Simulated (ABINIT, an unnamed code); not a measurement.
# How the form of the self-energy moves the gap of Sr2GaSbO6 (I4/m)

How much does the gap of Sr2GaSbO6 (I4/m) depend on the approximation to the self-energy?

Main program and level: ABINIT 10.8.3; LDA and many-body steps on it, plane waves.

### 1. The starting structure

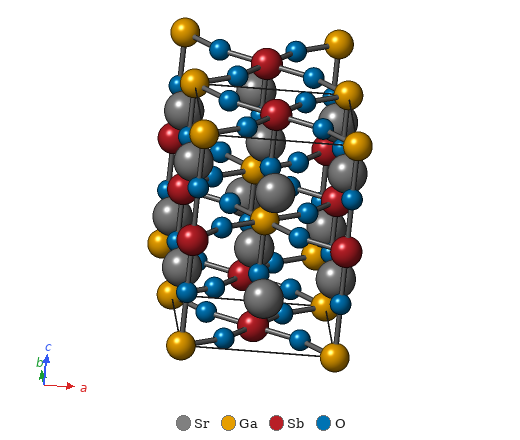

Start, viewed slightly off an axis; strontium grey, gallium orange, antimony red, oxygen blue. 1×2×1 cells are drawn. This picture shows the conventional cell, with its axes. Some periodic images of atoms are drawn too.

The cell and positions are those that the Materials Project relaxed with its own functionals (PBE, PBE+U or r2SCAN), kept fixed. Spin-orbit coupling is left out unless a step names it.

### 2. Empty states on the mesh, 2×2×2 mesh, 280 bands

This step: ABINIT 10.8.3; DFT, LDA, plane waves, norm-conserving pseudopotentials.

The sums over transitions need many empty states on a uniform mesh; this step solves for them.

Contents of run.abi:

```
acell 3*1.0 Angstrom
rprim 
  -2.797294000000 2.797294000000 4.052986000000
  2.797294000000 -2.797294000000 4.052986000000
  2.797294000000 2.797294000000 -4.052986000000
ntypat 4
znucl 38 31 51 8
natom 10
typat 1 1 2 3 4 4 4 4 4 4
xred 
  0.750000000000 0.250000000000 0.500000000000
  0.250000000000 0.750000000000 0.500000000000
  0.000000000000 0.000000000000 0.000000000000
  0.500000000000 0.500000000000 0.000000000000
  0.791948000000 0.708613000000 0.500561000000
  0.291387000000 0.791948000000 0.083333333333
  0.708613000000 0.208052000000 0.916666666667
  0.208052000000 0.291387000000 0.499439000000
  0.747908000000 0.747908000000 0.000000000000
  0.252092000000 0.252092000000 0.000000000000
pp_dirpath "pseudos"
pseudos "Sr.upf, Ga.upf, Sb.upf, O.upf"
ecut 45
ngkpt 2 2 2
nshiftk 1
shiftk 0 0 0
kptopt 1
chksymbreak 0
iscf -2
irdden 1
istwfk *1
nband 280
nbdbuf 24
tolwfr 1e-09
nstep 60
prtvol 0
indata_prefix "in"
outdata_prefix "out"
tmpdata_prefix "tmp"
```

Run with:

```sh
$ OMP_NUM_THREADS=4 mpirun -n 4 abinit run.abi > log
```

Numbers of over 12 decimals in the logs are rounded to 6 here.

Output:

```text
.Version 10.8.3 of ABINIT. v10.8.2 released Aug 2026.

 Symmetries : space group I4/m (# 87); Bravais tI (body-center tetrag.)
[... echo of the input left out ...]
== DATASET  1 ==================================================================
-   mpi_nproc: 4, omp_nthreads: 4 (-1 if OMP is not activated)

--- !DatasetInfo
iteration_state: {dtset: 1, }
dimensions: {natom: 10, nkpt: 4, mband: 280, nsppol: 1, nspinor: 1, nspden: 1, mpw: 12386, }
cutoff_energies: {ecut:  45.0, pawecutdg:  -1.0, }
[...]
2.92403    2.92738    2.92738    2.94233    2.94710    2.96939    2.96940    2.97439
   2.97478    3.01596    3.01983    3.02001    3.02020    3.03534    3.03829    3.05687
 prteigrs : prtvol=0 or 1, do not print more k-points.

== END DATASET(S) ==============================================================
================================================================================

 -outvars: echo values of variables after computation  --------
            nband         280
             nkpt           4
          spgroup          87
 [... the other variables as echoed above ...]

 Calculation completed.
```

Run time: 1.9 min. Hardware: 4 MPI ranks of Arm Neoverse V1, shared host; peak memory 0.67 GiB.

Numbers from this step:

```yaml
gap: 1.186 eV
k_of_the_valence_top: 0, 0, 0
k_of_the_conduction_bottom: 0, 0, 0
least_direct_gap: 1.186 eV
k_points_computed: 4
lowest_point_of_the_top_converged_band_above_the_valence_top: 71.7300 eV
```

On this mesh the gap is 1.186 eV.

The density comes from a self-consistent run that is not shown.

### 3. Screening, 2×2×2 mesh, 134 bands, screening to 114.3 eV

The RPA dielectric matrix is built and inverted for each q.

This step: RPA screening on LDA, plane waves, norm-conserving pseudopotentials.

Edit run.abi of step 2 so:

```diff
@@ -28,10 +28,11 @@
 chksymbreak 0
-iscf -2
-irdden 1
 istwfk *1
-nband 280
-nbdbuf 24
-tolwfr 1e-09
-nstep 60
-prtvol 0
+occopt 1
+irdwfk 1
+optdriver 3
+nband 134
+ecuteps 4.2
+inclvkb 2
+awtr 1
+symchi 1
 indata_prefix "in"
```

Run with:

```sh
$ OMP_NUM_THREADS=1 mpirun -n 16 abinit run.abi > log
```

Output:

```text
.Version 10.8.3 of ABINIT. v10.8.2 released Aug 2026.

 Symmetries : space group I4/m (# 87); Bravais tI (body-center tetrag.)
[... echo of the input left out ...]
== DATASET  1 ==================================================================
-   mpi_nproc: 16, omp_nthreads: 1 (-1 if OMP is not activated)

--- !DatasetInfo
iteration_state: {dtset: 1, }
dimensions: {natom: 10, nkpt: 4, mband: 134, nsppol: 1, nspinor: 1, nspden: 1, mpw: 12386, }
cutoff_energies: {ecut:  45.0, pawecutdg:  -1.0, }
electrons: {nelect:   1.00000000E+02, charge:   0.00000000E+00, occopt:   1.00000000E+00, tsmear:   1.00000000E-02, }

 SCREENING: Calculation of the susceptibility and dielectric matrices

 Based on a program developped by R.W. Godby, V. Olevano, G. Onida, and L. Reining.
 Incorporated in ABINIT by V. Olevano, G.-M. Rignanese, and M. Torrent.
.Using double precision arithmetic ; gwpc =  8

[... cell and pseudopotentials left out ...]
--------------------------------------------------------------------------------

 ==== K-mesh for the wavefunctions ====
 Number of points in the irreducible wedge :     4
[... list of points left out ...]
 Together with  8 symmetry operations and time-reversal symmetry
 yields     8 points in the full Brillouin Zone.

 ==== Q-mesh for the screening function ====
 Number of points in the irreducible wedge :     4
[... list of points left out ...]
 Together with  8 symmetry operations and time-reversal symmetry
 yields     8 points in the full Brillouin Zone.

 setmesh: FFT mesh size selected  =    72x   72x   72
          total number of points  =       373248

 vcoul_init : cutoff-mode = AUXILIARY_FUNCTION
 q-points for optical limit:   1
     1)      0.000010    0.000020    0.000030

- screening: taking advantage of time-reversal symmetry
- Maximum band index for partially occupied states nbvw = 50
- Remaining bands to be divided among processors   nbcw = 84
- Number of bands treated by each node ~5

 Number of electrons calculated from density =  100.0000; Expected =  100.0000
 average of density, n =  0.116813
 r_s =    1.2690
 omega_plasma =   32.9687 [eV]

 calculating chi0 at frequencies [eV] :
  1    0.000000E+00    0.000000E+00
  2    0.000000E+00    3.296869E+01

--------------------------------------------------------------------------------
  q-point number  1        q = ( 0.000000, 0.000000, 0.000000) [r.l.u.]
--------------------------------------------------------------------------------
[... chi0 elements left out ...]
 For q-point:  0.000010 0.000020 0.000030
  dielectric constant =   6.1306
  dielectric constant without local fields =   6.6714

  Average fulfillment of the sum rule on Im[epsilon] for q-point    1 :     35.90  [%]
[... wings left out ...]
  q-point number  2        q = ( 0.500000, 0.000000, 0.000000) [r.l.u.]
--------------------------------------------------------------------------------
[... chi0 elements left out ...]
  Average fulfillment of the sum rule on Im[epsilon] for q-point    2 :     41.58  [%]

 [... 2 further q-points ...]
```

The job ended after 88 s (16 MPI ranks; peak memory 24 GiB; 23 min of CPU time).

This step gave:

| Item | Value |
| --- | --- |
| ε∞ with local fields, on this mesh, along the program's q direction | 6.131 |
| the same without local fields | 6.671 |
| plasma frequency | 32.97 eV |
| plane waves in the screening matrix | 339 |

Local fields lower ε∞ by 8 %. On a Γ-centred mesh this coarse the value itself is usually too large, while a short band sum pulls it down.

### 4. G0W0, Godby-Needs plasmon pole

The self-energy is evaluated for the states that the input lists, and the levels follow from it, in one-shot runs by the linearised quasiparticle equation.

This step: G0W0 on LDA, plane waves, norm-conserving pseudopotentials.

Edit run.abi of step 3 so:

```diff
@@ -31,8 +31,15 @@
 irdwfk 1
-optdriver 3
+optdriver 4
 nband 134
+gwcalctyp 0
+ecutsigx 45
+symsigma 1
+nkptgw 1
+kptgw 
+  0.0000000000 0.0000000000 0.0000000000
+bdgw 
+  49 52
 ecuteps 4.2
-inclvkb 2
-awtr 1
-symchi 1
+irdscr 1
+ppmodel 1
 indata_prefix "in"
```

Output:

```text
.Version 10.8.3 of ABINIT. v10.8.2 released Aug 2026.

 Symmetries : space group I4/m (# 87); Bravais tI (body-center tetrag.)
[... echo of the input left out ...]
== DATASET  1 ==================================================================
-   mpi_nproc: 16, omp_nthreads: 1 (-1 if OMP is not activated)

--- !DatasetInfo
iteration_state: {dtset: 1, }
dimensions: {natom: 10, nkpt: 4, mband: 134, nsppol: 1, nspinor: 1, nspden: 1, mpw: 12386, }
cutoff_energies: {ecut:  45.0, pawecutdg:  -1.0, }
electrons: {nelect:   1.00000000E+02, charge:   0.00000000E+00, occopt:   1.00000000E+00, tsmear:   1.00000000E-02, }

 SIGMA: Calculation of the GW corrections

 Based on a program developped by R.W. Godby, V. Olevano, G. Onida, and L. Reining.
 Incorporated in ABINIT by V. Olevano, G.-M. Rignanese, and M. Torrent.
.Using double precision arithmetic ; gwpc =  8

[... cell and pseudopotentials left out ...]
--------------------------------------------------------------------------------

 ==== K-mesh for the wavefunctions ====
 Number of points in the irreducible wedge :     4
[... list of points left out ...]
 Together with  8 symmetry operations and time-reversal symmetry
 yields     8 points in the full Brillouin Zone.

 ==== Q-mesh for screening function ====
 Number of points in the irreducible wedge :     4
[... list of points left out ...]
 Together with  8 symmetry operations and time-reversal symmetry
 yields     8 points in the full Brillouin Zone.

 vcoul_init : cutoff-mode = AUXILIARY_FUNCTION
 q-points for optical limit:   1
     1)      0.000010    0.000020    0.000030
 setmesh: FFT mesh size selected  =   120x  120x  120
          total number of points  =      1728000

 Number of electrons calculated from density =  100.0000; Expected =  100.0000
 average of density, n =  0.116813
 r_s =    1.2690
 omega_plasma =   32.9687 [eV]

 === KS Band Gaps ===
  >>>> For spin  1
   Minimum direct gap =   1.1864 [eV], located at k-point      :   0.0000  0.0000  0.0000
   Fundamental gap    =   1.1864 [eV], Top of valence bands at :   0.0000  0.0000  0.0000
                                       Bottom of conduction at :   0.0000  0.0000  0.0000
 SIGMA fundamental parameters:
 PLASMON POLE MODEL  1
 number of plane-waves for SigmaX                12327
 number of plane-waves for SigmaC and W            339
 number of plane-waves for wavefunctions         12327
 number of bands                                   134
 number of independent spin polarizations            1
 number of spinorial components                      1
 number of k-points in IBZ                           4
 number of q-points in IBZ                           4
 number of symmetry operations                       8
 number of k-points in BZ                            8
 number of q-points in BZ                            8
 number of frequencies for dSigma/dE                 9
 frequency step for dSigma/dE [eV]                0.25
 number of omega for Sigma on real axis              0
 max omega for Sigma on real axis  [eV]           0.00
 zcut for avoiding poles [eV]                     0.10

 EPSILON^-1 parameters (SCR file):
 dimension of the eps^-1 matrix on file            339
 dimension of the eps^-1 matrix used               339
 number of plane-waves for wavefunctions         12327
 number of bands                                   134
 number of q-points in IBZ                           4
 number of frequencies                               2
 number of real frequencies                          1
 number of imag frequencies                          1

 matrix elements of self-energy operator (all in [eV])

 Perturbative Calculation

--- !SelfEnergy_ee
iteration_state: {dtset: 1, }
kpoint     : [   0.000,    0.000,    0.000, ]
spin       : 1
KS_gap     :    1.186
QP_gap     :    2.832
Delta_QP_KS:    1.646
data: !SigmaeeData |
     Band     E0 <VxcDFT>   SigX SigC(E0)      Z dSigC/dE  Sig(E)    E-E0       E
       49   6.228 -19.734 -24.837   5.219   0.787  -0.270 -19.643   0.092   6.320
       50   6.228 -19.734 -24.837   5.219   0.787  -0.270 -19.643   0.092   6.320
       51   7.415 -18.274 -14.808  -1.348   0.820  -0.219 -16.536   1.738   9.152
       52  11.651 -10.837  -5.300  -3.430   0.863  -0.158  -9.018   1.819  13.470

== END DATASET(S) ==============================================================
================================================================================

 -outvars: echo values of variables after computation  --------
           etotal      0.0000000000E+00
            nband         134
             nkpt           4
          spgroup          87
 [... the other variables as echoed above ...]

 Calculation completed.
```

Elapsed: 12 s, on 16 MPI ranks; peak memory 12 GiB.

Numbers from this step:

| Property | Result |
| --- | --- |
| G0W0 gap on the points computed | 2.832 eV |
| starting gap on the mesh | 1.186 eV |
| k of the valence top | 0, 0, 0 |
| k of the conduction bottom | 0, 0, 0 |
| Z at the valence top | 0.787 |
| Z at the conduction bottom | 0.82 |
| least direct G0W0 gap on the computed points | 2.832 eV |

The gap on the mesh goes from 1.19 eV to 2.83 eV, a correction of +1.65 eV.

### 5. G0W0, von der Linden-Horsch plasmon pole

Edit run.abi of step 4 so:

```diff
@@ -43,3 +43,3 @@
 irdscr 1
-ppmodel 1
+ppmodel 3
 indata_prefix "in"
```

Output:

```text
.Version 10.8.3 of ABINIT. v10.8.2 released Aug 2026.

 Symmetries : space group I4/m (# 87); Bravais tI (body-center tetrag.)
[... echo of the input left out ...]
== DATASET  1 ==================================================================
-   mpi_nproc: 16, omp_nthreads: 1 (-1 if OMP is not activated)

--- !DatasetInfo
iteration_state: {dtset: 1, }
dimensions: {natom: 10, nkpt: 4, mband: 134, nsppol: 1, nspinor: 1, nspden: 1, mpw: 12386, }
cutoff_energies: {ecut:  45.0, pawecutdg:  -1.0, }
electrons: {nelect:   1.00000000E+02, charge:   0.00000000E+00, occopt:   1.00000000E+00, tsmear:   1.00000000E-02, }

 SIGMA: Calculation of the GW corrections

 Based on a program developped by R.W. Godby, V. Olevano, G. Onida, and L. Reining.
 Incorporated in ABINIT by V. Olevano, G.-M. Rignanese, and M. Torrent.
.Using double precision arithmetic ; gwpc =  8

[... cell and pseudopotentials left out ...]
--------------------------------------------------------------------------------

 ==== K-mesh for the wavefunctions ====
 Number of points in the irreducible wedge :     4
[... list of points left out ...]
 Together with  8 symmetry operations and time-reversal symmetry
 yields     8 points in the full Brillouin Zone.

 ==== Q-mesh for screening function ====
 Number of points in the irreducible wedge :     4
[... list of points left out ...]
 Together with  8 symmetry operations and time-reversal symmetry
 yields     8 points in the full Brillouin Zone.

 vcoul_init : cutoff-mode = AUXILIARY_FUNCTION
 q-points for optical limit:   1
     1)      0.000010    0.000020    0.000030
 setmesh: FFT mesh size selected  =   120x  120x  120
          total number of points  =      1728000

 Number of electrons calculated from density =  100.0000; Expected =  100.0000
[...]
number of k-points in IBZ                           4
 number of q-points in IBZ                           4
 number of symmetry operations                       8
 number of k-points in BZ                            8
 number of q-points in BZ                            8
 number of frequencies for dSigma/dE                 9
 frequency step for dSigma/dE [eV]                0.25
 number of omega for Sigma on real axis              0
 max omega for Sigma on real axis  [eV]           0.00
 zcut for avoiding poles [eV]                     0.10

 EPSILON^-1 parameters (SCR file):
 dimension of the eps^-1 matrix on file            339
 dimension of the eps^-1 matrix used               339
 number of plane-waves for wavefunctions         12327
 number of bands                                   134
 number of q-points in IBZ                           4
 number of frequencies                               2
 number of real frequencies                          1
 number of imag frequencies                          1

 matrix elements of self-energy operator (all in [eV])

 Perturbative Calculation

--- !SelfEnergy_ee
iteration_state: {dtset: 1, }
kpoint     : [   0.000,    0.000,    0.000, ]
spin       : 1
KS_gap     :    1.186
QP_gap     :    2.881
Delta_QP_KS:    1.695
data: !SigmaeeData |
     Band     E0 <VxcDFT>   SigX SigC(E0)      Z dSigC/dE  Sig(E)    E-E0       E
       49   6.228 -19.734 -24.837   5.172   0.854  -0.171 -19.675   0.059   6.288
       50   6.228 -19.734 -24.837   5.172   0.854  -0.171 -19.675   0.059   6.288
       51   7.415 -18.274 -14.808  -1.466   0.877  -0.140 -16.520   1.754   9.169
       52  11.651 -10.837  -5.300  -3.611   0.910  -0.098  -9.083   1.753  13.405

== END DATASET(S) ==============================================================
================================================================================

 -outvars: echo values of variables after computation  --------
           etotal      0.0000000000E+00
            nband         134
             nkpt           4
          spgroup          87
 [... the other variables as echoed above ...]

 Calculation completed.
```

The job ended after 12 s (16 MPI ranks; peak memory 12 GiB).

Numbers from this step:

- G0W0 gap on the points computed: 2.881 eV
- starting gap on the mesh: 1.186 eV
- k of the valence top: 0, 0, 0
- k of the conduction bottom: 0, 0, 0
- Z at the valence top: 0.854
- Z at the conduction bottom: 0.877
- least direct G0W0 gap on the computed points: 2.881 eV

Against G0W0 in ABINIT (2×2×2 mesh, 134 bands, screening to 114.3 eV, Godby-Needs plasmon pole), the gap moves by +0.049 eV.

[end of part 1 of 2]

[Paths, hosts, dates, memory and timing lines, banners, echoed tables and standing remarks are left out of the program output.]

[Logs are printed without paths, hosts, clocks, repeated set-up lines and the standing remarks that a program may print on its own settings, such as how far it seeks lower states.]

[Runs of the session that timed out or met a known fault of the program may be left out.]

[Hosts, paths, dates, database ids (printed as entryN), source tags and the programs' standing remarks are cut or masked in the printed files.]

[G0W0 gaps are taken among the corrected bands and points alone; a level outside them can change the order at an edge.]

[Where the unnamed code stands beside ABINIT at settings called matched, ABINIT's density can come from a denser mesh and the files from another edition; pairs whose starting gaps differed by over 0.03 eV were left out, so agreement reads better than it is.]
